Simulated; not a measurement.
**BrClF2Hf: inputs that go wrong**

Aim: try 3 inputs for BrClF2Hf as typed, read how each ends, and find what has to change.

The runs use an electronic-structure code, Gaussian basis; the settings change from run to run.

## 1. The molecule

The structure was relaxed beforehand with PBE0-D4 in a triple-zeta def2 set. Hf takes a core potential in def2 sets; no spin-orbit term is included.

SMILES `[F][Hf]([F])([Cl])[Br]`, 5 atoms, charge 0, spin multiplicity 1.

Atoms are counted from 1 here; the program's logs count them from 0.

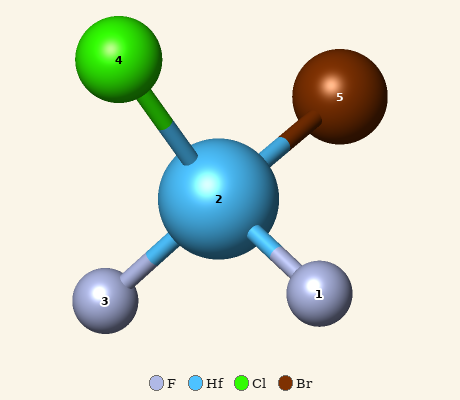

The structure; fluorine light blue, hafnium blue, chlorine green, bromine brown; atoms are numbered from 1 in the order of the file.

## 2. Try 1

in.yaml reads:

```yaml
crystal:
  periodic: [false, false, false]
  atoms:
    - {symbol: F, position_ang: [0.285707, -0.638869, 1.815928]}
    - {symbol: Hf, position_ang: [0.069729, -0.097353, 0.023953]}
    - {symbol: F, position_ang: [1.417580, -0.921157, -1.003529]}
    - {symbol: Cl, position_ang: [-2.016664, -0.791511, -0.744062]}
    - {symbol: Br, position_ang: [0.293448, 2.375187, -0.133691]}
basis:
  gaussian: {orbitals: def2-mTZVP}
magnetization: {spin_polarized: true, initial_magnetization: 8}
hamiltonian: {xc: {name: wB97X}, pseudopotentials: {relativity: scalar}}
```

Command:

```sh
dft run in.yaml --threads 4 --pin off --events-out ev --progress --plain --max-ram 10444MiB
```

Log:

```text
Functional definition: wB97X
  name "wB97X"
  cite "Chai & Head-Gordon, J. Chem. Phys. 128, 084106 (2008) doi:10.1063/1.2834918"
  cite "Becke, J. Chem. Phys. 107, 8554 (1997) doi:10.1063/1.475007"
  parameter omega = 0.3/bohr
  parameter cx = 0.157706
  parameter cx1 = 0.726479
  parameter cx2 = 1.04760
  parameter cx3 = -5.70635
  parameter cx4 = 13.2794
  parameter css1 = -4.33879
  parameter css2 = 18.2308
  parameter css3 = -31.7430
  parameter css4 = 17.2901
  parameter cos1 = 2.37031
  parameter cos2 = -11.3995
  parameter cos3 = 6.58405
  parameter cos4 = -3.78132
  # The coefficients of nought are those of the uniform gas.
  exchange = spin_sum(e_x_unif_sr(omega)*poly(b97_u_x, 1 - cx, cx1, cx2, cx3, cx4)) + cx*exact_x_sr(omega)
      + exact_x_lr(omega)
  correlation = spin_sum(e_c_pw_same_spin*poly(b97_u_same, 1, css1, css2, css3, css4))
      + integral(e_c_pw_opposite_spin*poly(b97_u_opposite, 1, cos1, cos2, cos3, cos4))
1199 factors; integrals over basis functions are off by at most 4.1e-4 eV
288 factors; integrals over basis functions are off by at most 3.8e-6 eV
mean field evaluation 1: about -89979.5286 eV, gradient 5.6e1 eV
mean field evaluation 2: about -89811.0068 eV, gradient 1.9e2 eV
mean field evaluation 4: about -89997.6971 eV, gradient 1.1e1 eV
mean field evaluation 8: about -89998.9969 eV, gradient 2.2e0 eV
mean field evaluation 16: about -89999.9018 eV, gradient 4.6e-1 eV
mean field evaluation 32: about -90000.7327 eV, gradient 3.8e-1 eV
mean field evaluation 64: about -90000.7541 eV, gradient 9.1e-1 eV
mean field -90000.76301725 eV, -3307.4670361756 hartree, gradient 6.3e-6 eV, S^2 20.011316; 6 other end points of the search recorded, 0 dependent functions left out
reference -90000.76302056 eV, -3307.4670362975 hartree; 45, 37 occupied and 87, 95 virtual orbitals, 1199 factors
Total energy: -90000.76302056 eV, -3307.4670362975 hartree
Relativity: scalar
```

It took 61 s on 4 threads of Intel Xeon Platinum 8259CL at 2.50GHz, shared host; peak memory 0.83 GiB.

**Diagnosis.** It ended without an error, which proves nothing about the input. The spin is set far too high for this molecule. It asks for 8 unpaired electrons; the ground state has 0. Its energy belongs to an excited spin state, not the ground state. To mend it, set initial_magnetization back to that of the ground state.

## 3. Try 2

in.yaml reads:

```yaml
crystal:
  periodic: [false, false, false]
  atoms:
    - {symbol: F, position_ang: [0.285707, -0.638869, 1.815928]}
    - {symbol: Hf, position_ang: [0.069729, -0.097353, 0.023953]}
    - {symbol: F, position_ang: [1.417580, -0.921157, -1.003529]}
    - {symbol: Cl, position_ang: [-2.016664, -0.791511, -0.744062]}
    - {symbol: Br, position_ang: [0.293448, 2.375187, -0.133691]}
basis:
  gaussian: {orbitals: def2-mTZVP, final_grid: {core_spheres: 1, valence_spheres: 1, degree: 3}}
magnetization: {spin_polarized: true, initial_magnetization: 0}
hamiltonian: {xc: {name: PBE}}
scf: {lower_state_search: full}
output: {forces: true}
```

Same command.

Log:

```text
Functional definition: PBE
  name "PBE"
  cite "Perdew, Burke & Ernzerhof, Phys. Rev. Lett. 77, 3865 (1996) doi:10.1103/PhysRevLett.77.3865"
  parent pbe
  parameter kappa = 0.804
  parameter beta = 0.06672455060314922
  exchange = pbe_x(kappa = kappa, mu = beta*pi^2/3)
  correlation = pbe_c(beta = beta)
1209 factors; their error is unknown
mean field evaluation 1: about -89295.5753 eV, gradient 4.1e1 eV
mean field evaluation 2: about -89226.9064 eV, gradient 1.6e2 eV
mean field evaluation 4: about -89300.4254 eV, gradient 6.4e0 eV
mean field evaluation 8: about -89300.6068 eV, gradient 1.3e-1 eV
mean field evaluation 16: about -89329.8758 eV, gradient 1.5e1 eV
mean field evaluation 32: about -89397.4022 eV, gradient 2.8e-1 eV
mean field evaluation 64: about -89397.1699 eV, gradient 4.9e0 eV
mean field evaluation 96: about -89273.9122 eV, gradient 1.2e2 eV
mean field evaluation 128: about -89328.0238 eV, gradient 2.8e1 eV
mean field evaluation 160: about -89391.1227 eV, gradient 1.1e1 eV
mean field evaluation 192: about -89397.2291 eV, gradient 5.4e0 eV
mean field evaluation 224: about -89396.1101 eV, gradient 7.6e-3 eV
mean field -89398.27711661 eV, -3285.3260877067 hartree, gradient 1.3e-5 eV, S^2 1.012427; 14 other end points of the search recorded, 0 dependent functions left out
the calculation of the forces begins
reference -89398.27722115 eV, -3285.3260915486 hartree; 41, 41 occupied and 91, 91 virtual orbitals, 1209 factors
Total energy: -89398.27722115 eV, -3285.3260915486 hartree
Atom 0 at     0.285707    -0.638869     1.815928 Å, force     2.821170    -0.602769     4.914353 eV/Å
Atom 1 at     0.069729    -0.097353     0.023953 Å, force   -12.087915    -1.750662    -4.674778 eV/Å
Atom 2 at     1.417580    -0.921157    -1.003529 Å, force     5.375319    -1.241531    -1.442603 eV/Å
Atom 3 at    -2.016664    -0.791511    -0.744062 Å, force     7.209774     7.863718     2.107168 eV/Å
Atom 4 at     0.293448     2.375187    -0.133691 Å, force    -3.318348    -4.268756    -0.904140 eV/Å
Dipole moment:     1.192910     1.326116     0.346005 e Å
```

It took 22 s on 4 threads of Intel Xeon Platinum 8259CL at 2.50GHz, shared host; peak memory 0.29 GiB.

What is wrong: It ended without an error, which proves nothing about the input. The integration grid is far too coarse. Its energy carries the error of the grid. To mend it, drop final_grid and take the default grid.

## 4. Try 3

in.yaml reads:

```yaml
crystal:
  periodic: [false, false, false]
  atoms:
    - {symbol: F, position_ang: [0.285707, -0.638869, 1.815928]}
    - {symbol: Hf, position_ang: [0.069729, -0.097353, 0.023953]}
    - {symbol: F, position_ang: [1.417580, -0.921157, -1.003529]}
    - {symbol: Cl, position_ang: [-2.016664, -0.791511, -0.744062]}
    - {symbol: Br, position_ang: [0.285707, -0.588869, 2.115928]}
basis:
  gaussian: {orbitals: def2-SVPD}
hamiltonian: {xc: {name: B2GP-PLYP}}
accuracy: high
```

Launched as before.

Log:

```text
Functional definition: B2GP-PLYP
  name "B2GP-PLYP"
  cite "Karton, Tarnopolsky, Lamère, Schatz & Martin, J. Phys. Chem. A 112, 12868 (2008) doi:10.1021/jp801805p"
  cite "Becke, Phys. Rev. A 38, 3098 (1988) doi:10.1103/PhysRevA.38.3098"
  cite "Lee, Yang & Parr, Phys. Rev. B 37, 785 (1988) doi:10.1103/PhysRevB.37.785"
  parameter a = 0.65
  parameter c = 0.36
  exchange = (1 - a)*b88_x + a*exact_x
  correlation = (1 - c)*lyp_c + c*(mp2_os + mp2_ss)
2658 factors; integrals over basis functions are off by at most 4.2e-9 eV
mean field evaluation 1: about -86523.0871 eV, gradient 8.1e1 eV
mean field evaluation 2: about -86526.0560 eV, gradient 8.2e1 eV
mean field evaluation 4: about -86539.0095 eV, gradient 1.3e1 eV
mean field evaluation 8: about -86539.4568 eV, gradient 1.3e0 eV
mean field evaluation 16: about -86539.5826 eV, gradient 6.7e-2 eV
mean field evaluation 32: about -86539.5829 eV, gradient 5.2e-5 eV
mean field -86539.58289960 eV, -3180.2710129244 hartree, gradient 7.4e-8 eV, S^2 0.000000; 0 other end points of the search recorded, 0 dependent functions left out
16 core orbitals not correlated: weight in the atoms' cores, before any rotation towards them, 0.742 or more for the frozen orbitals, at most 0.254 for the correlated occupied ones
reference -86539.58291493 eV, -3180.2710134877 hartree; 25, 25 occupied and 108, 108 virtual orbitals, 2658 factors
second order -32.37133337 eV of doubles, -0.00000000 eV of singles
Total energy: -86551.23659495 eV, -3180.6992783290 hartree
```

Wall time 38 s (4 threads of Intel Xeon Platinum 8259CL at 2.50GHz, shared host); peak memory 0.8 GiB.

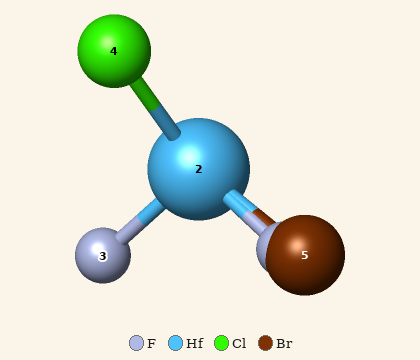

The geometry of this input.

What is wrong: The run converged, but a converged run isn't a right one. One atom was put on top of another. The shortest distance is 0.30 Å (F1–Br5), against 1.88 Å in the relaxed molecule. Its energy is no property of the relaxed molecule. Cure: restore the atom's position.

## 5. How the tries ended

```csv
try,level,ended,cause,time
1,wB97X/def2-mTZVP,converged,the spin is set far too high for this molecule,61 s
2,PBE/def2-mTZVP,converged,the integration grid is far too coarse,22 s
3,B2GP-PLYP/def2-SVPD,converged,one atom was put on top of another,38 s
```

3 converged. The dangerous case is the input that converges on a wrong geometry, charge, spin, basis or grid: often only a look at the input shows it.
